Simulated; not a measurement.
# C₄H₉FO: a spread of methods and bases

Aim: run C₄H₉FO under a spread of inputs, and see what each costs and gives.

Computed with an electronic-structure code, Gaussian basis. Level: the settings change from run to run.

### Step 1. The molecule

The structure was relaxed beforehand with PBE0-D4 in a triple-zeta def2 set.

SMILES `CCOCCF`, 15 atoms, charge 0, spin multiplicity 1.

Atoms are counted from 1 here; the program's logs count them from 0.

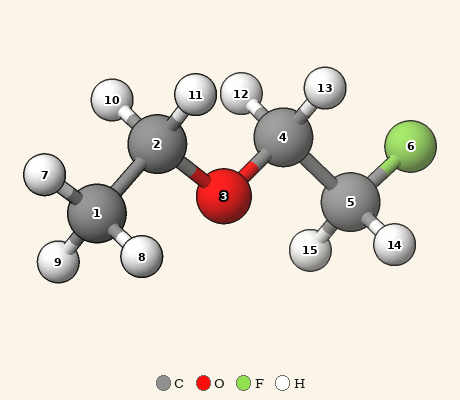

The geometry (carbon grey, oxygen red, fluorine green, hydrogen white); atoms are numbered from 1 in the order of the file.

### Step 2. wPBEh/6-31G

Set apart from the defaults: coordinates scaled by 1.05, the search for lower states set to off.

Contents of in.yaml:

```yaml
crystal:
  periodic: [false, false, false]
  atoms:
    - {symbol: C, position_ang: [-1.367914, -0.557686, 2.072558]}
    - {symbol: C, position_ang: [-1.195224, -0.296805, 0.522020]}
    - {symbol: O, position_ang: [0.225332, 0.002695, 0.243786]}
    - {symbol: C, position_ang: [0.487313, 0.259568, -1.178397]}
    - {symbol: C, position_ang: [2.036140, 0.562851, -1.325220]}
    - {symbol: F, position_ang: [2.338579, 0.819753, -2.720016]}
    - {symbol: H, position_ang: [-2.463290, -0.792857, 2.316468]}
    - {symbol: H, position_ang: [-1.052181, 0.365010, 2.674774]}
    - {symbol: H, position_ang: [-0.723357, -1.444540, 2.406886]}
    - {symbol: H, position_ang: [-1.525373, -1.221816, -0.087171]}
    - {symbol: H, position_ang: [-1.854699, 0.588828, 0.180707]}
    - {symbol: H, position_ang: [0.206082, -0.653910, -1.827488]}
    - {symbol: H, position_ang: [-0.124570, 1.162077, -1.560394]}
    - {symbol: H, position_ang: [2.329340, 1.487968, -0.712056]}
    - {symbol: H, position_ang: [2.660829, -0.334581, -0.975692]}
basis:
  gaussian: {orbitals: 6-31G}
hamiltonian: {xc: {name: wPBEh}}
scf: {lower_state_search: off}
```

On the command line:

```sh
$ dft run in.yaml --threads 4 --pin off --events-out ev --progress --plain --max-ram 11315MiB
```

Output:

```text
Functional definition: wPBEh
  name "wPBEh"
  cite "Heyd, Scuseria & Ernzerhof, J. Chem. Phys. 118, 8207 (2003) doi:10.1063/1.1564060"
  cite "Krukau, Vydrov, Izmaylov & Scuseria, J. Chem. Phys. 125, 224106 (2006) doi:10.1063/1.2404663"
  cite "Heyd & Scuseria, J. Chem. Phys. 120, 7274 (2004) doi:10.1063/1.1668634"
  cite "Ernzerhof & Perdew, J. Chem. Phys. 109, 3313 (1998) doi:10.1063/1.476928"
  cite "Perdew, Burke & Ernzerhof, Phys. Rev. Lett. 77, 3865 (1996) doi:10.1103/PhysRevLett.77.3865"
  parent pbe
  parameter a = 0.25
  parameter omega = 0.11/bohr
  exchange = wpbe_x - a*pbe_x_sr(omega) + a*exact_x_sr(omega)
  correlation = pbe_c
these checks for a lower state are left out or cut short: stability, starts, cluster_reference, orbital_swaps, neighbouring_geometries, increment
946 factors; integrals over basis functions are off by at most 1.9e-4 eV
140 factors; integrals over basis functions are off by at most 2.3e-7 eV
mean field evaluation 1: about -9041.2631 eV, gradient 4.5e1 eV
mean field evaluation 2: about -9038.6478 eV, gradient 5.7e1 eV
mean field evaluation 4: about -9045.6664 eV, gradient 1.8e0 eV
mean field evaluation 8: about -9045.9850 eV, gradient 2.2e-1 eV
mean field evaluation 16: about -9045.9852 eV, gradient 2.2e-5 eV
mean field -9045.98516746 eV, -332.4338233153 hartree, gradient 2.5e-6 eV, S^2 0.000000; 0 other end points of the search recorded, 0 dependent functions left out
reference -9045.98519253 eV, -332.4338242364 hartree; 25, 25 occupied and 47, 47 virtual orbitals, 946 factors
Total energy: -9045.98519253 eV, -332.4338242364 hartree
Checks for a lower state left out: stability, starts, cluster_reference, orbital_swaps, neighbouring_geometries, increment
```

Wall time 0.65 s (4 threads of Arm Neoverse V2, shared host).

### Step 3. wB97/6-31G*

Options: coordinates scaled by 1.25, density fitting with def2-universal-jkfit.

Contents of in.yaml:

```yaml
crystal:
  periodic: [false, false, false]
  atoms:
    - {symbol: C, position_ang: [-1.628469, -0.663912, 2.467331]}
    - {symbol: C, position_ang: [-1.422886, -0.353339, 0.621452]}
    - {symbol: O, position_ang: [0.268252, 0.003208, 0.290221]}
    - {symbol: C, position_ang: [0.580134, 0.309009, -1.402854]}
    - {symbol: C, position_ang: [2.423977, 0.670061, -1.577642]}
    - {symbol: F, position_ang: [2.784023, 0.975897, -3.238114]}
    - {symbol: H, position_ang: [-2.932489, -0.943878, 2.757700]}
    - {symbol: H, position_ang: [-1.252596, 0.434535, 3.184255]}
    - {symbol: H, position_ang: [-0.861140, -1.719690, 2.865341]}
    - {symbol: H, position_ang: [-1.815921, -1.454542, -0.103775]}
    - {symbol: H, position_ang: [-2.207975, 0.700985, 0.215128]}
    - {symbol: H, position_ang: [0.245336, -0.778464, -2.175581]}
    - {symbol: H, position_ang: [-0.148297, 1.383425, -1.857612]}
    - {symbol: H, position_ang: [2.773024, 1.771391, -0.847686]}
    - {symbol: H, position_ang: [3.167653, -0.398311, -1.161538]}
basis:
  gaussian: {orbitals: "6-31G*", fitting: {mean_field: def2-universal-jkfit}}
hamiltonian: {xc: {name: wB97}}
output: {forces: true}
```

Launched as before.

Output, cut to the lines that bear on the results:

```text
Functional definition: wB97
  name "wB97"
  cite "Chai & Head-Gordon, J. Chem. Phys. 128, 084106 (2008) doi:10.1063/1.2834918"
  cite "Becke, J. Chem. Phys. 107, 8554 (1997) doi:10.1063/1.475007"
[...]
  # The coefficients of nought are those of the uniform gas.
[...]
      + integral(e_c_pw_opposite_spin*poly(b97_u_opposite, 1, cos1, cos2, cos3, cos4))
616 factors; integrals over basis functions are off by at most 9.5e-2 eV
616 factors; integrals over basis functions are off by at most 1.4e-6 eV
[...]
mean field -9042.58199638 eV, -332.3087590847 hartree, gradient 3.2e-5 eV, S^2 0.000000; 0 other end points of the search recorded, 0 dependent functions left out
[...]
reference -9042.58198755 eV, -332.3087587601 hartree; 25, 25 occupied and 83, 83 virtual orbitals, 616 factors
Total energy: -9042.58198755 eV, -332.3087587601 hartree
[...]
Atom 5 at     2.784023     0.975897    -3.238114 Å, force    -1.335490    -1.027384     5.418895 eV/Å
Atom 6 at    -2.932489    -0.943878     2.757700 Å, force     4.553105     1.013724    -1.257971 eV/Å
Atom 7 at    -1.252596     0.434535     3.184255 Å, force    -1.307964    -3.854342    -2.697344 eV/Å
Atom 8 at    -0.861140    -1.719690     2.865341 Å, force    -2.691456     3.759443    -1.570185 eV/Å
Atom 9 at    -1.815921    -1.454542    -0.103775 Å, force     1.555939     3.770929     2.568432 eV/Å
Atom 10 at    -2.207975     0.700985     0.215128 Å, force     2.889798    -3.561782     1.483680 eV/Å
Atom 11 at     0.245336    -0.778464    -2.175581 Å, force     1.274802     3.723570     2.863865 eV/Å
Atom 12 at    -0.148297     1.383425    -1.857612 Å, force     2.625802    -3.695138     1.772686 eV/Å
Atom 13 at     2.773024     1.771391    -0.847686 Å, force    -1.297662    -3.822425    -2.875528 eV/Å
Atom 14 at     3.167653    -0.398311    -1.161538 Å, force    -2.678710     3.772284    -1.777104 eV/Å
Dipole moment:    -0.487162    -0.147591     0.408466 e Å
```

Run time: 2.1 s. Hardware: 4 threads of Arm Neoverse V2, shared host.

Largest force 5.675 eV/Å, dipole 3.13 D.

### Step 4. B97/def2-mTZVP

Contents of in.yaml:

```yaml
crystal:
  periodic: [false, false, false]
  atoms:
    - {symbol: C, position_ang: [-1.302775, -0.531130, 1.973865]}
    - {symbol: C, position_ang: [-1.138309, -0.282671, 0.497162]}
    - {symbol: O, position_ang: [0.214602, 0.002566, 0.232177]}
    - {symbol: C, position_ang: [0.464107, 0.247207, -1.122283]}
    - {symbol: C, position_ang: [1.939181, 0.536049, -1.262114]}
    - {symbol: F, position_ang: [2.227218, 0.780717, -2.590491]}
    - {symbol: H, position_ang: [-2.345991, -0.755102, 2.206160]}
    - {symbol: H, position_ang: [-1.002077, 0.347628, 2.547404]}
    - {symbol: H, position_ang: [-0.688912, -1.375752, 2.292273]}
    - {symbol: H, position_ang: [-1.452737, -1.163634, -0.083020]}
    - {symbol: H, position_ang: [-1.766380, 0.560788, 0.172102]}
    - {symbol: H, position_ang: [0.196268, -0.622772, -1.740465]}
    - {symbol: H, position_ang: [-0.118638, 1.106740, -1.486090]}
    - {symbol: H, position_ang: [2.218419, 1.417113, -0.678149]}
    - {symbol: H, position_ang: [2.534122, -0.318649, -0.929231]}
basis:
  gaussian: {orbitals: def2-mTZVP}
hamiltonian: {xc: {name: B97}}
```

Same command.

Output, cut to the lines that bear on the results:

```text
Functional definition: B97
  name "B97"
  cite "Becke, J. Chem. Phys. 107, 8554 (1997) doi:10.1063/1.475007"
[...]
      + integral(e_c_pw_opposite_spin*poly(b97_u_opposite, cos0, cos1, cos2))
1427 factors; their error is unknown
[...]
mean field -9058.43444719 eV, -332.8913259070 hartree, gradient 7.1e-5 eV, S^2 0.000000; 0 other end points of the search recorded, 0 dependent functions left out
reference -9058.43447564 eV, -332.8913269524 hartree; 25, 25 occupied and 121, 121 virtual orbitals, 1427 factors
Total energy: -9058.43447564 eV, -332.8913269524 hartree
```

Run time: 3 s. Hardware: 4 threads of Arm Neoverse V2, shared host.

### Step 5. revPBE/6-31G

This run has D3(BJ) dispersion, high accuracy.

in.yaml: that of step 4 with these lines changed.

```diff
@@ -19,3 +19,5 @@
 basis:
-  gaussian: {orbitals: def2-mTZVP}
-hamiltonian: {xc: {name: B97}}
+  gaussian: {orbitals: 6-31G}
+hamiltonian: {xc: {name: revPBE}, dispersion: d3bj}
+accuracy: high
+output: {forces: true}
```

The command is unchanged.

Output, cut to the lines that bear on the results:

```text
Functional definition: revPBE
  name "revPBE"
  cite "Zhang & Yang, Phys. Rev. Lett. 80, 890 (1998) doi:10.1103/PhysRevLett.80.890"
  cite "Perdew, Burke & Ernzerhof, Phys. Rev. Lett. 77, 3865 (1996) doi:10.1103/PhysRevLett.77.3865"
[...]
1936 factors; integrals over basis functions are off by at most 1.5e-8 eV
[...]
mean field -9052.86830547 eV, -332.6867739714 hartree, gradient 4.7e-8 eV, S^2 0.000000; 0 other end points of the search recorded, 0 dependent functions left out
[...]
reference -9052.86830888 eV, -332.6867740969 hartree; 25, 25 occupied and 47, 47 virtual orbitals, 1936 factors
Total energy: -9053.53886114 eV, -332.7114164379 hartree
Atom 0 at    -1.302775    -0.531130     1.973865 Å, force    -0.067573    -0.053113     0.274766 eV/Å
Atom 1 at    -1.138309    -0.282671     0.497162 Å, force    -1.270067    -0.257634     0.180729 eV/Å
[...]
Atom 5 at     2.227218     0.780717    -2.590491 Å, force     0.483807     0.447201    -2.478568 eV/Å
Atom 6 at    -2.345991    -0.755102     2.206160 Å, force    -0.365107    -0.081055     0.099966 eV/Å
Atom 7 at    -1.002077     0.347628     2.547404 Å, force     0.113307     0.294526     0.199320 eV/Å
Atom 8 at    -0.688912    -1.375752     2.292273 Å, force     0.217794    -0.280478     0.114198 eV/Å
Atom 9 at    -1.452737    -1.163634    -0.083020 Å, force    -0.197335    -0.324270    -0.210446 eV/Å
Atom 10 at    -1.766380     0.560788     0.172102 Å, force    -0.307522     0.281579    -0.120830 eV/Å
Atom 11 at     0.196268    -0.622772    -1.740465 Å, force    -0.094972    -0.266771    -0.293794 eV/Å
Atom 12 at    -0.118638     1.106740    -1.486090 Å, force    -0.196112     0.287852    -0.212600 eV/Å
Atom 13 at     2.218419     1.417113    -0.678149 Å, force     0.044085     0.236852     0.340795 eV/Å
Atom 14 at     2.534122    -0.318649    -0.929231 Å, force     0.140063    -0.291111     0.263627 eV/Å
Dipole moment:    -0.327777    -0.089208     0.206064 e Å
```

It took 2.5 s on 4 threads of Arm Neoverse V2, shared host.

Largest force 2.565 eV/Å, dipole 1.91 D.

### Step 6. r2SCAN0/def2-SVPD

Set apart from the defaults: a point charge of 2.00 e beside it, D3(BJ) with three-body dispersion, the search for lower states set to off.

in.yaml: that of step 5 with these lines changed.

```diff
@@ -19,5 +19,5 @@
 basis:
-  gaussian: {orbitals: 6-31G}
-hamiltonian: {xc: {name: revPBE}, dispersion: d3bj}
-accuracy: high
+  gaussian: {orbitals: def2-SVPD, point_charges: [{charge: 2.00, position_ang: [6.528, 0.124, -0.750]}]}
+hamiltonian: {xc: {name: r2SCAN0}, dispersion: d3bjatm}
+scf: {lower_state_search: off}
 output: {forces: true}
```

Launched as before.

Output, cut to the lines that bear on the results:

```text
Functional definition: r2SCAN0
  name "r2SCAN0"
  cite "Bursch, Neugebauer, Ehlert & Grimme, J. Chem. Phys. 156, 134105 (2022) doi:10.1063/5.0086040"
  cite "Furness, Kaplan, Ning, Perdew & Sun, J. Phys. Chem. Lett. 11, 8208 (2020) doi:10.1021/acs.jpclett.0c02405"
  cite "Furness, Kaplan, Ning, Perdew & Sun, J. Phys. Chem. Lett. 11, 9248 (2020) doi:10.1021/acs.jpclett.0c03077"
  parent r2scan
[...]
1622 factors; their error is unknown
[...]
mean field -9046.58820153 eV, -332.4559844087 hartree, gradient 3.1e-6 eV, S^2 0.000000; 0 other end points of the search recorded, 0 dependent functions left out
[...]
reference -9046.58821400 eV, -332.4559848668 hartree; 25, 25 occupied and 173, 173 virtual orbitals, 1622 factors
Total energy: -9046.66911034 eV, -332.4589577523 hartree
Atom 0 at    -1.302775    -0.531130     1.973865 Å, force     0.029389     0.032479    -0.119543 eV/Å
[...]
Atom 7 at    -1.002077     0.347628     2.547404 Å, force    -0.012843     0.073372     0.033467 eV/Å
Atom 8 at    -0.688912    -1.375752     2.292273 Å, force     0.016840    -0.086228     0.016414 eV/Å
Atom 9 at    -1.452737    -1.163634    -0.083020 Å, force     0.040084    -0.014069    -0.023109 eV/Å
Atom 10 at    -1.766380     0.560788     0.172102 Å, force     0.040087     0.026319    -0.009559 eV/Å
Atom 11 at     0.196268    -0.622772    -1.740465 Å, force     0.024524    -0.019609    -0.058641 eV/Å
Atom 12 at    -0.118638     1.106740    -1.486090 Å, force     0.068315     0.050213    -0.052070 eV/Å
Atom 13 at     2.218419     1.417113    -0.678149 Å, force    -0.051277     0.187012     0.068530 eV/Å
Atom 14 at     2.534122    -0.318649    -0.929231 Å, force     0.088880    -0.380431     0.059521 eV/Å
Dipole moment:    -0.799613    -0.095140     0.273252 e Å
Checks for a lower state left out: stability, starts, cluster_reference, orbital_swaps, neighbouring_geometries, increment
```

Run time: 3.7 s. Hardware: 4 threads of Arm Neoverse V2, shared host.

Largest force 0.714 eV/Å, dipole 4.08 D.

[end of part 1 of 2]
